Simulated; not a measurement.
# Preparing Na2WO4 (Fd-3m) as a host crystal, part 3 of 3

Aim: the runs on the perfect crystal Na2WO4 (Fd-3m) that a defect calculation needs first.

Plane-wave PAW DFT, LDA; relaxation of the host's cell and atoms (the session's first sound run).

So far: Set-up; Host cell relaxation; Primitive cell on a dense mesh; Self-consistent run; Defect free supercell relaxed from its symmetric sites.

## Step 6: Defect free supercell relaxed from displaced atoms

This step: plane-wave PAW DFT, LDA; relaxation of the defect-free supercell from random displacements, a test of the host's stability.

File pristine.rattled/input.yaml:

```yaml
crystal:
  lattice:
    - [8.9320185461, 0.0, 0.0]
    - [0.0, 8.9320185461, 0.0]
    - [0.0, 0.0, 8.9320185461]
  atoms:
    - { symbol: Na, position: [0.125, 0.375, 0.375] }
    - { symbol: Na, position: [0.125, 0.875, 0.875] }
    - { symbol: Na, position: [0.625, 0.375, 0.875] }
    - { symbol: Na, position: [0.625, 0.875, 0.375] }
    - { symbol: Na, position: [0.375, 0.125, 0.375] }
    - { symbol: Na, position: [0.375, 0.625, 0.875] }
    - { symbol: Na, position: [0.875, 0.125, 0.875] }
    - { symbol: Na, position: [0.875, 0.625, 0.375] }
    - { symbol: Na, position: [0.375, 0.375, 0.125] }
    - { symbol: Na, position: [0.375, 0.875, 0.625] }
    - { symbol: Na, position: [0.875, 0.375, 0.625] }
    - { symbol: Na, position: [0.875, 0.875, 0.125] }
    - { symbol: Na, position: [0.125, 0.125, 0.125] }
    - { symbol: Na, position: [0.125, 0.625, 0.625] }
    - { symbol: Na, position: [0.625, 0.125, 0.625] }
    - { symbol: Na, position: [0.625, 0.625, 0.125] }
    - { symbol: W, position: [0.25, 0.25, 0.75] }
    - { symbol: W, position: [0.25, 0.75, 0.25] }
    - { symbol: W, position: [0.75, 0.25, 0.25] }
    - { symbol: W, position: [0.75, 0.75, 0.75] }
    - { symbol: W, position: [0.0, 0.0, 0.5] }
    - { symbol: W, position: [0.0, 0.5, 0.0] }
    - { symbol: W, position: [0.5, 0.0, 0.0] }
    - { symbol: W, position: [0.5, 0.5, 0.5] }
    - { symbol: O, position: [0.3649192076, 0.1350807924, 0.6350807924] }
    - { symbol: O, position: [0.3649192076, 0.6350807924, 0.1350807924] }
    - { symbol: O, position: [0.8649192076, 0.1350807924, 0.1350807924] }
    - { symbol: O, position: [0.8649192076, 0.6350807924, 0.6350807924] }
    - { symbol: O, position: [0.1350807924, 0.3649192076, 0.6350807924] }
    - { symbol: O, position: [0.1350807924, 0.8649192076, 0.1350807924] }
    - { symbol: O, position: [0.6350807924, 0.3649192076, 0.1350807924] }
    - { symbol: O, position: [0.6350807924, 0.8649192076, 0.6350807924] }
    - { symbol: O, position: [0.1350807924, 0.1350807924, 0.8649192076] }
    - { symbol: O, position: [0.1350807924, 0.6350807924, 0.3649192076] }
    - { symbol: O, position: [0.6350807924, 0.1350807924, 0.3649192076] }
    - { symbol: O, position: [0.6350807924, 0.6350807924, 0.8649192076] }
    - { symbol: O, position: [0.3649192076, 0.3649192076, 0.8649192076] }
    - { symbol: O, position: [0.3649192076, 0.8649192076, 0.3649192076] }
    - { symbol: O, position: [0.8649192076, 0.3649192076, 0.3649192076] }
    - { symbol: O, position: [0.8649192076, 0.8649192076, 0.8649192076] }
    - { symbol: O, position: [0.3850807924, 0.1149192076, 0.1149192076] }
    - { symbol: O, position: [0.3850807924, 0.6149192076, 0.6149192076] }
    - { symbol: O, position: [0.8850807924, 0.1149192076, 0.6149192076] }
    - { symbol: O, position: [0.8850807924, 0.6149192076, 0.1149192076] }
    - { symbol: O, position: [0.1149192076, 0.3850807924, 0.1149192076] }
    - { symbol: O, position: [0.1149192076, 0.8850807924, 0.6149192076] }
    - { symbol: O, position: [0.6149192076, 0.3850807924, 0.6149192076] }
    - { symbol: O, position: [0.6149192076, 0.8850807924, 0.1149192076] }
    - { symbol: O, position: [0.1149192076, 0.1149192076, 0.3850807924] }
    - { symbol: O, position: [0.1149192076, 0.6149192076, 0.8850807924] }
    - { symbol: O, position: [0.6149192076, 0.1149192076, 0.8850807924] }
    - { symbol: O, position: [0.6149192076, 0.6149192076, 0.3850807924] }
    - { symbol: O, position: [0.3850807924, 0.3850807924, 0.3850807924] }
    - { symbol: O, position: [0.3850807924, 0.8850807924, 0.8850807924] }
    - { symbol: O, position: [0.8850807924, 0.3850807924, 0.8850807924] }
    - { symbol: O, position: [0.8850807924, 0.8850807924, 0.3850807924] }
basis:
  ecutwfc: 420
  xc_grid: 2
hamiltonian:
  xc: lda
kpoints:
  mp_grid: { grid: [1, 1, 1] }
scf:
  occupations: { method: fermi_dirac, width: 0.01 }
  max_iter: 80
output:
  forces: true
relax:
  f_tol: 0.01
  max_steps: 120
  random_displacement: { amplitude: 0.08, seed: 57 }
checkpoint:
  write: "../pristine.rattled.run"
  compress: false
  write_wavefunctions: false
  write_every: 100000
```

Command:

```sh
dft run input.yaml --threads 4 --pin off --max-ram 7536MiB --backend cpu --events-out ev --progress --plain --runs-dir out
```

Numbers of over 12 decimals in the logs are rounded to 6 here.

Output:

```text
[...]
Crystal: 56 atoms, lattice volume = 712.605 Å³
Basis set: ecut = 420 eV, 13949 PW (Γ), exchange–correlation on 120×120×120 points (8 copies of the dense FFT grid, shifted against one another)
Bands: 280, of which v1, the nominal top of the filled ones, is band 224 counted from 1 (223 counted from 0)
Symmetry: 1 space group operations
k-points: 1
[...]
SCF iter   1: F=—  HF=-122310.050425 eV  |F-HF|=—  |Δ(HF+E_count)|=         —  Δρ=1.90e-2  dr2=2.69e0  ethr=1.77e-3  ⟨swp⟩=6.0  Hψ=951  notcnv=0  defer=38
[...]
SCF iter   9: F=-122309.438705 eV  HF=-122309.438706 eV  |F-HF|=1.05e-6  |Δ(HF+E_count)|=   1.49e-7  Δρ=1.31e-5  dr2=1.28e-6  ethr=5.58e-10  ⟨swp⟩=4.0  Hψ=764  notcnv=0
SCF 1 converged in 9 iterations: F = -122309.438705 eV  dr2 = 1.28e-6
[...]
relax step   1: F+E_penalty+E_count = -122309.43870454 eV  Δ(F+E_penalty+E_count) = +0.000e0 eV  max|allowed force component| = 7.680e0 eV/Å  Δτ_max = 0.0000 Å  (9 SCF iters, dr2 threshold 2.50e-6 eV, accepted)
[...]
relax step   2: F+E_penalty+E_count = -122312.47419032 eV  Δ(F+E_penalty+E_count) = -3.035e0 eV  max|allowed force component| = 1.170e0 eV/Å  Δτ_max = 0.1467 Å  (7 SCF iters, dr2 threshold 1.00e-4 eV, accepted)
relax step   3: F+E_penalty+E_count = -122312.79765289 eV  Δ(F+E_penalty+E_count) = -3.235e-1 eV  max|allowed force component| = 9.282e-3 eV/Å  Δτ_max = 0.0862 Å  (7 SCF iters, dr2 threshold 8.55e-5 eV, accepted)
[...]
SCF iter   4: F=-122312.797655 eV  HF=-122312.797655 eV  |F-HF|=1.93e-8  |Δ(HF+E_count)|=   7.85e-8  Δρ=1.84e-6  dr2=2.66e-8  ethr=2.23e-11  ⟨swp⟩=3.0  Hψ=914  notcnv=0
SCF 4 converged in 4 iterations: F = -122312.797655 eV  dr2 = 2.66e-8
relax step   4: F+E_penalty+E_count = -122312.79765450 eV  Δ(F+E_penalty+E_count) = -1.611e-6 eV  max|allowed force component| = 8.801e-3 eV/Å  Δτ_max = 0.0000 Å  (4 SCF iters, accepted)
SCF converged after 4 iterations
Free energy (F): -122312.797655 eV
[...]
Internal energy: -122312.797655 eV  (E = F + TS)
E sigma→0 (E₀):  -122312.797655 eV
Fermi energy:    7.242377 eV
[...]
--- Forces (eV/Å), atoms counted from 1 ---
  atom   1  Na     0.00028244     0.00253374    -0.00671922
  atom   2  Na    -0.00133927    -0.00488326     0.00018628
  atom   3  Na     0.00151362    -0.00178068    -0.00380160
  atom   4  Na    -0.00518655    -0.00880130     0.00017950
  atom   5  Na    -0.00204824     0.00310761    -0.00306665
  atom   6  Na    -0.00317198     0.00036548    -0.00391370
  atom   7  Na    -0.00069820    -0.00214794    -0.00626691
  atom   8  Na    -0.00097236     0.00558266    -0.00219882
  atom   9  Na    -0.00388647    -0.00293495    -0.00255408
  atom  10  Na    -0.00217321     0.00435444    -0.00044820
  atom  11  Na    -0.00133727     0.00256295    -0.00007760
  atom  12  Na    -0.00355048     0.00632405     0.00629672
  atom  13  Na    -0.00071340    -0.00243164    -0.00313501
  atom  14  Na     0.00173077     0.00292826    -0.00349780
  atom  15  Na     0.00247545     0.00316726    -0.00126382
  atom  16  Na     0.00315541    -0.00215229    -0.00072055
  atom  17  W     -0.00074194    -0.00176230     0.00448484
  atom  18  W     -0.00291479    -0.00097567     0.00129498
  atom  19  W     -0.00362457     0.00276386     0.00448467
  atom  20  W      0.00174088     0.00019541     0.00061660
  atom  21  W     -0.00105329     0.00418841    -0.00049064
  atom  22  W     -0.00293899    -0.00075206    -0.00314008
  atom  23  W     -0.00193805    -0.00201871     0.00176159
  atom  24  W      0.00558943     0.00122680     0.00024041
  atom  25  O      0.00499169     0.00008898     0.00265583
  atom  26  O     -0.00494682    -0.00170682    -0.00112452
  atom  27  O     -0.00048343     0.00246288     0.00477264
  atom  28  O      0.00580291     0.00040121    -0.00081375
  atom  29  O      0.00267447     0.00023622     0.00278183
  atom  30  O     -0.00401259    -0.00217113     0.00065205
  atom  31  O     -0.00215056     0.00070605     0.00161016
  atom  32  O      0.00097591    -0.00103226     0.00089643
  atom  33  O      0.00034618     0.00172357     0.00376244
  atom  34  O     -0.00143816    -0.00012956     0.00121127
  atom  35  O      0.00005383    -0.00098960     0.00249778
  atom  36  O      0.00135295    -0.00117611     0.00263307
  atom  37  O      0.00229463    -0.00052716     0.00064320
  atom  38  O     -0.00143077    -0.00185057     0.00135272
  atom  39  O      0.00206231     0.00048117     0.00242279
  atom  40  O      0.00242501    -0.00129821    -0.00399341
[...]
atom  45  O      0.00266611    -0.00154028    -0.00094678
  atom  46  O      0.00074315     0.00189773    -0.00186308
  atom  47  O      0.00248794     0.00230328    -0.00070861
  atom  48  O      0.00300585    -0.00487374     0.00410446
  atom  49  O      0.00050357     0.00474302    -0.00158145
  atom  50  O     -0.00211130    -0.00044624    -0.00307489
  atom  51  O      0.00097209    -0.00521427     0.00499320
  atom  52  O      0.00457531     0.00458909     0.00110410
  atom  53  O      0.00181503    -0.00133149     0.00330421
  atom  54  O     -0.00287060    -0.00110086    -0.00254687
  atom  55  O     -0.00025351    -0.00152789    -0.00479773
  atom  56  O      0.00654099     0.00300430     0.00160288
  max |Σ_I F_I| component: 6.22e-5 eV/Å
--- Relaxed structure (4 steps of the walk, 4 accepted, 0 SCFs on fresh bases) ---
  F+E_penalty+E_count = -122312.79765450 eV   max|allowed force component| = 8.801e-3 eV/Å
  atoms:
    - { symbol: Na, position: [0.125376, 0.374963, 0.376160] }
    - { symbol: Na, position: [0.125483, 0.875475, 0.875828] }
    - { symbol: Na, position: [0.625249, 0.375461, 0.875885] }
    - { symbol: Na, position: [0.625695, 0.875434, 0.375689] }
    - { symbol: Na, position: [0.375465, 0.125076, 0.375820] }
    - { symbol: Na, position: [0.375413, 0.625362, 0.876036] }
    - { symbol: Na, position: [0.875297, 0.125315, 0.876009] }
    - { symbol: Na, position: [0.875414, 0.624822, 0.376061] }
    - { symbol: Na, position: [0.375579, 0.375435, 0.125960] }
    - { symbol: Na, position: [0.375375, 0.874971, 0.625771] }
    - { symbol: Na, position: [0.875164, 0.374882, 0.625942] }
    - { symbol: Na, position: [0.875773, 0.874927, 0.125660] }
    - { symbol: Na, position: [0.125526, 0.125371, 0.125945] }
    - { symbol: Na, position: [0.125183, 0.624975, 0.626164] }
    - { symbol: Na, position: [0.625168, 0.125074, 0.625775] }
    - { symbol: Na, position: [0.625455, 0.625473, 0.125924] }
    - { symbol: W, position: [0.250139, 0.250246, 0.750725] }
    - { symbol: W, position: [0.250719, 0.750302, 0.250862] }
    - { symbol: W, position: [0.750544, 0.250092, 0.250672] }
    - { symbol: W, position: [0.750213, 0.750201, 0.750862] }
    - { symbol: W, position: [0.000335, -0.000233, 0.500846] }
    - { symbol: W, position: [0.000464, 0.500342, 0.001177] }
    - { symbol: W, position: [0.500477, 0.000586, 0.000642] }
    - { symbol: W, position: [0.500171, 0.500080, 0.500858] }
    - { symbol: O, position: [0.364927, 0.135288, 0.635783] }
    - { symbol: O, position: [0.365692, 0.635425, 0.136003] }
    - { symbol: O, position: [0.865418, 0.135104, 0.135813] }
    - { symbol: O, position: [0.864982, 0.635085, 0.636057] }
    - { symbol: O, position: [0.135123, 0.365107, 0.635879] }
    - { symbol: O, position: [0.135915, 0.865242, 0.135907] }
    - { symbol: O, position: [0.635735, 0.365118, 0.135812] }
    - { symbol: O, position: [0.635410, 0.865111, 0.635871] }
    - { symbol: O, position: [0.135302, 0.135330, 0.865660] }
    - { symbol: O, position: [0.135768, 0.635408, 0.365719] }
    - { symbol: O, position: [0.635517, 0.135335, 0.365572] }
    - { symbol: O, position: [0.635248, 0.635414, 0.865797] }
    - { symbol: O, position: [0.365002, 0.365173, 0.865631] }
    - { symbol: O, position: [0.365628, 0.865209, 0.365744] }
    - { symbol: O, position: [0.865395, 0.364907, 0.365695] }
    - { symbol: O, position: [0.865163, 0.865070, 0.865753] }
    - { symbol: O, position: [0.385565, 0.115380, 0.115639] }
    - { symbol: O, position: [0.385373, 0.615058, 0.615790] }
    - { symbol: O, position: [0.885497, 0.114802, 0.615661] }
    - { symbol: O, position: [0.885511, 0.615182, 0.116097] }
    - { symbol: O, position: [0.115322, 0.385396, 0.116059] }
    - { symbol: O, position: [0.115175, 0.884889, 0.615838] }
    - { symbol: O, position: [0.615037, 0.385120, 0.615746] }
    - { symbol: O, position: [0.615468, 0.885740, 0.115470] }
    - { symbol: O, position: [0.115304, 0.114619, 0.385991] }
    - { symbol: O, position: [0.115390, 0.615288, 0.886343] }
    - { symbol: O, position: [0.615222, 0.115561, 0.885628] }
    - { symbol: O, position: [0.615094, 0.614917, 0.385944] }
    - { symbol: O, position: [0.385260, 0.385222, 0.385915] }
    - { symbol: O, position: [0.385610, 0.885556, 0.885858] }
    - { symbol: O, position: [0.885553, 0.385500, 0.886240] }
    - { symbol: O, position: [0.885382, 0.884927, 0.385904] }
```

It took 9.1 s on 4 threads of Intel Xeon Platinum 8488C (Sapphire Rapids), shared host; peak memory 0.91 GiB; 31 s of CPU time.

The steps of the relaxation:

| step | energy less that of the first step (eV) | largest force component (eV/Å) |
| --- | --- | --- |
| 1 | 0.0000 | 7.6799 |
| 2 | -3.0355 | 1.1700 |
| 3 | -3.3589 | 0.0093 |
| 4 | -3.3590 | 0.0088 |

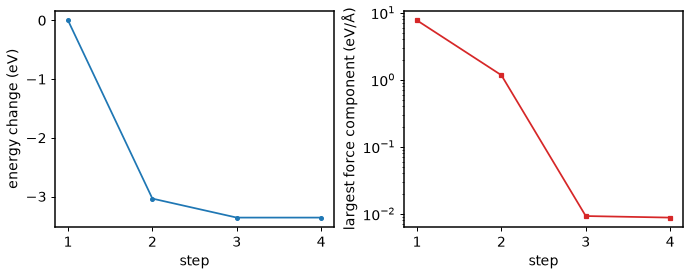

Energy and largest force along the relaxation.

The relaxation ends 60 meV an atom lower than the displaced start, with a largest force component of 0.0088 eV/Å.

## Step 7: What came out

```
primitive cell vectors, lengths                                      : 6.316, 6.316, 6.316 Å
supercell relaxed in its symmetry less the displaced and relaxed one : 0.000 eV
energy an atom at the zone centre alone less that on the dense mesh  : 0.003 eV
```

In words: Step 2: The cell shrank by 4.6 % in volume. Step 2: First to last step the energy falls by 0.107 eV, across changes of basis; the largest move, 0.012 Å, is that of O14 and 7 other atoms alike. Step 6: The energy fell by 3.359 eV from the randomly displaced start; against the sites as typed, O48 ends farthest off, by 0.01 Å, once the mean shift is taken out. The displaced cell ends within 0.01 eV of the symmetric one relaxed in its symmetry, so no lower structure shows in this supercell. All at zero temperature.

[Logs are printed without paths, hosts, clocks, repeated set-up lines and the standing remarks that a program may print on its own settings, such as how far it seeks lower states.]

[Hosts, paths, dates, database ids (printed as entryN), source tags and the programs' standing remarks are cut or masked in the printed files.]

[Runs of the host that timed out are not shown.]

[For some hosts the program warned that the k-mesh of the response run may be too coarse for force constants and the static dielectric constant; such warnings are not always shown.]
